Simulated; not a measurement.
# Ir2P: band-structure calculation

The run: band-structure calculation of Ir2P (Fm-3m, 3 atoms in the cell). Method and program: DFT PBEsol, scalar-relativistic, plane waves, PAW, no spin polarisation.

The structure derives from an entry of the Crystallography Open Database. Figures and captions count atoms from 1; the log counts them from 0 in places.

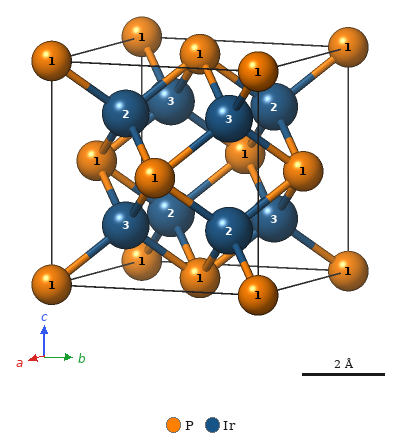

**Figure 1.** The structure (ball-and-stick view of the cell 4 times as large as that of the calculation, set on its symmetry axes, seen slightly off an axis; atoms are numbered from 1 in the order of the input).

## Input
```yaml
crystal:
  lattice:
    - [0.0, 2.7663420375, 2.7663420375]
    - [2.7663420375, 0.0, 2.7663420375]
    - [2.7663420375, 2.7663420375, 0.0]
  atoms:
    - { symbol: P, position: [0.0, 0.0, 0.0] }
    - { symbol: Ir, position: [0.25, 0.25, 0.25] }
    - { symbol: Ir, position: [0.75, 0.75, 0.75] }
basis:
  ecutwfc: 420
kpoints:
  mp_grid: { grid: [14, 14, 14] }
  band_path:
    path:
      - [[0.0, 0.0, 0.0], [0.5, 0.0, 0.5], [0.625, 0.25, 0.625]]
      - [[0.375, 0.375, 0.75], [0.0, 0.0, 0.0], [0.5, 0.5, 0.5], [0.5, 0.25, 0.75], [0.5, 0.0, 0.5]]
    npoints: 14
hamiltonian:
  xc: pbesol
scf:
  occupations: { method: gaussian, width: 0.1 }
  n_extra_bands: 7
output:
  forces: true
  stress: true
  eigenvalues: true
  populations: true
  dos: { projected: true, de: 0.02, nscf_kmesh: { grid: [21, 21, 21] } }
  bader: true
  write_density: true
  write_potential: true
  elf: true
  volumetric_format: npy
```

Launch command:
```bash
dft run input.yaml --threads 1 --pin off --max-ram 2560MiB --backend cpu --events-out ev --progress --plain --runs-dir out
```

## Log
```
scf.n_extra_bands = 7 over 20 filled bands (N_el = 39.0): the run solves 27 bands
Engine: dft, x86_64-unknown-linux-gnu
Pseudopotentials: kind: paw
Pseudopotential: P, paw, valence charge 5, recommended cutoff 420 eV (normal), P.paw
Pseudopotential: Ir, paw, valence charge 17, recommended cutoff 420 eV (normal), Ir.paw
Functional definition: PBEsol
  exchange = pbesol_x
  correlation = pbesol_c
Crystal: 3 atoms, lattice volume = 42.340 Å³
Basis set: ecut = 420 eV, 869 PW (Γ), exchange–correlation on 54×54×54 points (8 copies of the dense FFT grid, shifted against one another)
Bands: 27, of which v1, the nominal top of the filled ones, is band 20 counted from 1 (19 counted from 0)
Symmetry: 48 space group operations
Space group: Fm-3m (ITA 225), of the structure as read, at distance tolerance 3.5e-5 Å
k-points: 104 of 2744
Non-local potential: P, projectors of the file, l = 0: 2, l = 1: 2, l = 2: 2
Non-local potential: Ir, projectors of the file, l = 0: 3, l = 1: 2, l = 2: 2, l = 3: 1
PAW form: soft (Blöchl's): semilocal exchange-correlation on the pseudo side does not see the compensation charge
PAW frozen core: P, regenerated for the run's functional, and the local potential with it (the file was generated under x = pbe(κ = 0.804, μ = 0.2195149727645171), c = pbe(β = 0.06672455060314922))
PAW frozen core: Ir, regenerated for the run's functional, and the local potential with it (the file was generated under x = pbe(κ = 0.804, μ = 0.2195149727645171), c = pbe(β = 0.06672455060314922))
PAW one-centre angular grid: P, 110 points (default); XC on 64 Gauss nodes
PAW one-centre angular grid: Ir, 590 points (default); XC on 64 Gauss nodes
Initial density: superposition of atomic densities (neutral atoms: chi_scale 0, normalization atom), corrected by the library's trained network
Initial wavefunctions: pseudopotential atomic-orbital guess
Functional: x = pbesol(κ = 0.804, μ = 0.12345679012345678), c = pbesol(β = 0.046)
SCF iter   1: F=—  HF=-24339.429797 eV  |F-HF|=—  |Δ(HF+E_count)|=         —  Δρ=4.51e-3  dr2=4.70e-3  ethr=1.77e-3  ⟨swp⟩=5.4  Hψ=12518  notcnv=0  defer=34
preconditioner: auto → Kerker (q_TF=auto, 2.691 Å⁻¹)  [metal: Δε(μ)=0.043 eV  Ē_g=10.760 eV  σ=0.100 eV  W_gap=0.23  n_scr=14 (ndim 8)  ℏωp=27.4 eV  f_vac=0.002  D(μ)=0.66/eV (n_scr^D=0)]
SCF iter   2: F=—  HF=-24339.429669 eV  |F-HF|=—  |Δ(HF+E_count)|=   1.27e-4  Δρ=2.59e-3  dr2=1.50e-3  ethr=1.21e-5  ⟨swp⟩=2.1  Hψ=4720  notcnv=0  defer=36
SCF iter   3: F=—  HF=-24339.429401 eV  |F-HF|=—  |Δ(HF+E_count)|=   2.68e-4  Δρ=4.90e-4  dr2=1.59e-4  ethr=3.85e-6  ⟨swp⟩=2.0  Hψ=3741  notcnv=0  defer=36
SCF iter   4: F=—  HF=-24339.429369 eV  |F-HF|=—  |Δ(HF+E_count)|=   3.17e-5  Δρ=2.89e-4  dr2=4.70e-5  ethr=4.07e-7  ⟨swp⟩=1.0  Hψ=2652  notcnv=0  defer=36
SCF iter   5: F=—  HF=-24339.429359 eV  |F-HF|=—  |Δ(HF+E_count)|=   1.02e-5  Δρ=5.98e-5  dr2=1.91e-6  ethr=1.21e-7  ⟨swp⟩=2.0  Hψ=3593  notcnv=0  defer=36
SCF iter   6: F=—  HF=-24339.429359 eV  |F-HF|=—  |Δ(HF+E_count)|=   1.63e-7  Δρ=2.52e-5  dr2=3.72e-7  ethr=4.91e-9  ⟨swp⟩=2.5  Hψ=3754  notcnv=0  defer=36
SCF iter   7: F=-24339.429359 eV  HF=-24339.429359 eV  |F-HF|=7.11e-8  |Δ(HF+E_count)|=   4.94e-8  Δρ=1.22e-5  dr2=8.70e-8  ethr=2.56e-10  ⟨swp⟩=12.1  Hψ=17137  notcnv=0
SCF 1 converged in 7 iterations: F = -24339.429359 eV  dr2 = 8.70e-8
  greatest PAW one-centre occupation: 1.000 electrons in one spin orbital (limit 2), on the Ir atom at site 2 (counted from 0), in its partial waves of l = 0
```

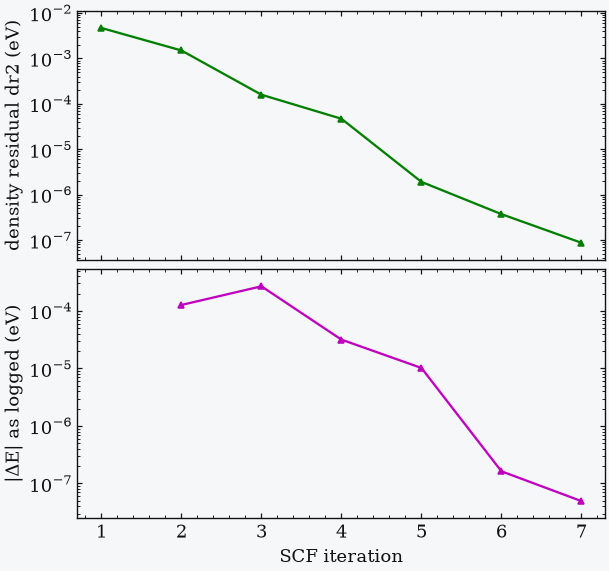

**Figure 2.** Convergence of the self-consistent field: density residual dr2 and size of the energy change against the SCF iteration. The residual falls at every step.

```
NSCF: frozen V_eff on 86 k-points
NSCF: frozen V_eff on 286 k-points
SCF converged after 7 iterations
Free energy (F): -24339.429359 eV
Harris-Foulkes:  -24339.429359 eV  (|F-HF|=7.11e-8)
Internal energy: -24339.426083 eV  (E = F + TS)
E sigma→0 (E₀):  -24339.427721 eV
Entropy (-TS):   -0.003276 eV (-1.092 meV/atom)
Fermi energy:    20.612073 eV
--- Per-component energies (eV) ---
  E_band       = -263.161435
  E_kinetic    = 1330.497044
  E_local      = -2869.154801  (includes V_loc(G=0)·N_el)
  E_nonlocal   = 183.902172
  E_hartree    = 1117.733175
  E_xc         = -598.165175
  E_vxc        = -665.600284  (∫ρ·V_xc dr)
  E_paw        = -18732.600142  (= ΣΔE_a)
  E_vpaw       = -478.288987  (= ΣTr[D̂ρ^β])
  E_aug_tail   = 0.000128  (compensation charges beyond the density's cutoff)
  E_ewald      = -4772.215149
  E_core_change = 0.576666  (= ΣΔE_core)
  E_smearing   = -0.003276  (= −TS)
  E_closure    = 0.000000  (closes the sum)
  Σ components = -24339.429359   (vs F -24339.429359, Δ=0.00e0)
--- Forces (eV/Å), atoms counted from 1 ---
  atom   1  P     -0.00000000     0.00000000    -0.00000000
  atom   2  Ir     0.00000000    -0.00000000    -0.00000000
  atom   3  Ir    -0.00000000     0.00000000    -0.00000000
  max |Σ_I F_I| component: 2.78e-17 eV/Å
--- Stress (GPa, compression-positive) ---
       -0.000467      -0.000000       0.000000
       -0.000000      -0.000467       0.000000
        0.000000       0.000000      -0.000467
  P = ⅓ Tr σ = -0.0005 GPa (-0.005 kbar)
--- Band table (eV; the first three rows and the last of 104) ---
  k-point 0: bands = ["-71.5816", "-71.5293", "-28.6255", "-28.6255", "-28.6255", "-28.3399", "-28.3399", "-28.3399", "6.1058", "12.9937", "12.9937", "12.9937", "14.6330", "14.6330", "20.0725", "20.0725", "20.0725", "21.0004", "22.2511", "22.2511", "25.0549", "25.0549", "25.0549", "25.5718", "25.5718", "25.5718", "32.4268"]
  k-point 1: bands = ["-71.5809", "-71.5300", "-28.6226", "-28.6221", "-28.6221", "-28.3442", "-28.3436", "-28.3436", "6.1723", "12.9644", "13.0376", "13.0376", "14.6906", "14.6906", "19.9281", "19.9831", "19.9831", "21.1702", "21.9634", "21.9634", "24.4878", "24.9721", "24.9721", "25.6801", "25.9695", "25.9695", "32.8342"]
  k-point 2: bands = ["-71.5790", "-71.5319", "-28.6137", "-28.6121", "-28.6121", "-28.3569", "-28.3547", "-28.3547", "6.3643", "12.8929", "13.1660", "13.1660", "14.8628", "14.8628", "19.5408", "19.7198", "19.7198", "21.3075", "21.3075", "21.6419", "23.2491", "24.9307", "24.9307", "25.9073", "26.7282", "26.7282", "32.8907"]
  k-point 103: bands = ["-71.5573", "-71.5534", "-28.6953", "-28.6835", "-28.5291", "-28.4492", "-28.2958", "-28.2880", "8.1623", "12.6734", "13.3619", "15.0015", "16.1452", "16.3191", "16.4887", "17.9898", "18.2156", "18.7681", "19.2436", "19.6835", "22.4405", "22.4491", "27.4993", "28.1947", "28.4607", "29.2574", "32.3329"]
--- Löwdin populations: 3 sites ---
  site symbol       q [e]
     0      P      4.8998
     1     Ir     16.7866
     2     Ir     16.7866
  spilling = 0.013512 (of n_electrons = 39.000000)
--- Bader charges: 3 sites ---
  site symbol  charge [e]  shift [e]
     0      P      0.3682     0.0036
     1     Ir     -0.1841     0.0018
     2     Ir     -0.1841     0.0018
  estimated error of the sums over rays = 6.0e-4 e
```

## File bader_charges.tsv
```
# site	symbol	x_ang	y_ang	z_ang	partial_charge_e	electrons	volume_ang3	relative_density_drop	shared_charge_e	partial_wave_shift_e
# quadrature_error_electrons = 6.0e-4
0	P	0.0000	0.0000	0.0000	0.36815	14.63185	9.93	-	0.36815	0.00360
1	Ir	1.3832	1.3832	1.3832	-0.18408	77.18408	16.20	-	-0.18408	0.00180
2	Ir	4.1495	4.1495	4.1495	-0.18407	77.18407	16.20	-	-0.18407	0.00180
```

## File populations.tsv
```
# site	symbol	l	j	q
# orbitals = lowdin
# n_electrons = 39.000000
# spilling = 0.013512
0	P	0_3S	-	1.423390
0	P	1_3P	-	3.476377
1	Ir	0_5S	-	1.984042
1	Ir	0_6S	-	0.712626
1	Ir	1_5P	-	5.991241
1	Ir	2_5D	-	8.098714
2	Ir	0_5S	-	1.984042
2	Ir	0_6S	-	0.712626
2	Ir	1_5P	-	5.991241
2	Ir	2_5D	-	8.098714
```

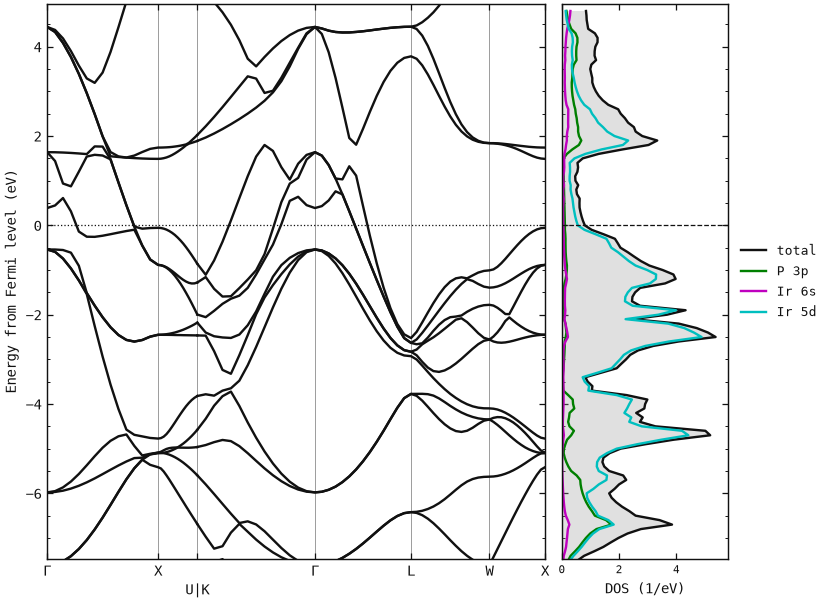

**Figure 3.** Band structure along Γ–X–U|K–Γ–L–W–X and density of states (projected on Löwdin-orthogonalised atomic shells), with energies from the Fermi level. Bands cross the Fermi level: a metal at this level of theory.

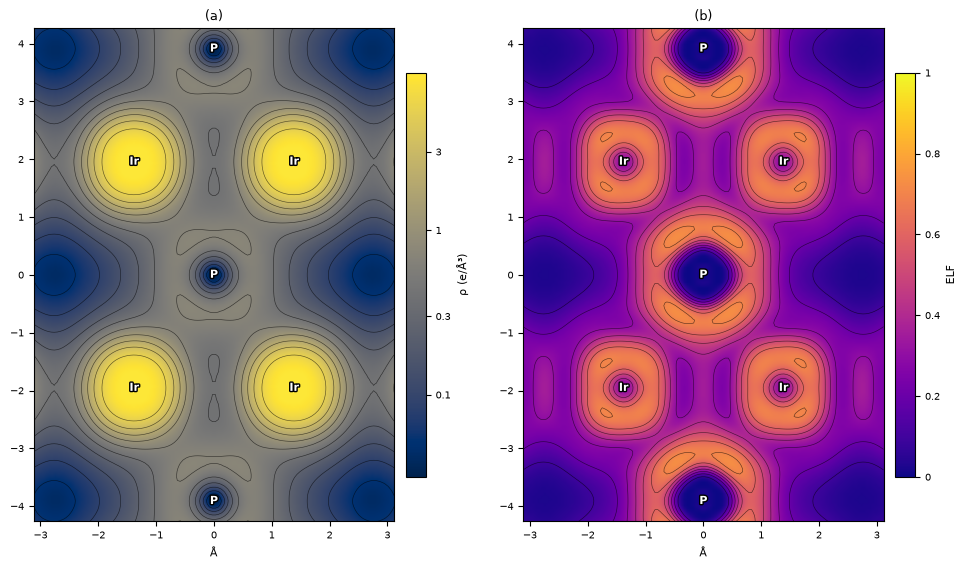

**Figure 4.** (a) valence electron density; (b) ELF on the (011) plane of the conventional cell. Atoms in the plane: P and Ir. P–Ir (2.40 Å): ρ at the midpoint is about 0.67 e/Å³; the ELF is about 0.45 at the midpoint. Away from the nuclei the density in this plane falls to 0.04 e/Å³ at its lowest. The strong features right at Ir lie inside the PAW spheres (semicore, d or f shells) and say nothing about bonding. In a PAW calculation such maps are meaningful between the atoms, not at the nuclei.

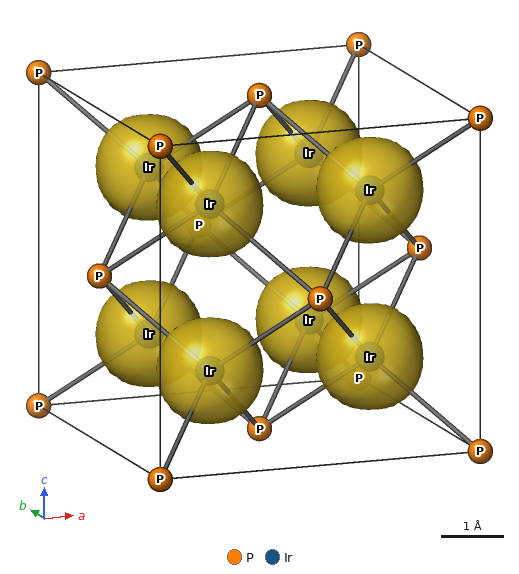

**Figure 5.** Isosurface of the valence pseudo-density at 1.5 e/Å³ (yellow), seen slightly off an axis. Sticks mark near contacts. The outline is the cell set on symmetry axes. At this value the density breaks into separate islands; it holds about 60 % of the electrons treated as valence (semicore included). It is pinched off along the P–Ir (2.40 Å) contacts. On the grid the lowest density along these lines, outside the cores, is 0.64 e/Å³ (P–Ir, 2.40 Å).

## Key numbers

```csv
quantity,value
outcome,converged
space group (tolerance 0.01 Å),Fm-3m (225)
electrons treated,39
free energy,−24339.4294 eV
Fermi energy,20.612 eV
gap on the k-point mesh,none (metallic)
pressure,0.00 GPa
largest force (length of the vector),under 0.001 eV/Å
hardware,"1 thread of Intel Xeon (Sapphire Rapids), 32 GiB of memory available, shared host"
wall time,36 s
peak memory,0.5 GiB
```

## Remarks

Spin–orbit coupling is left out, which matters for Ir.
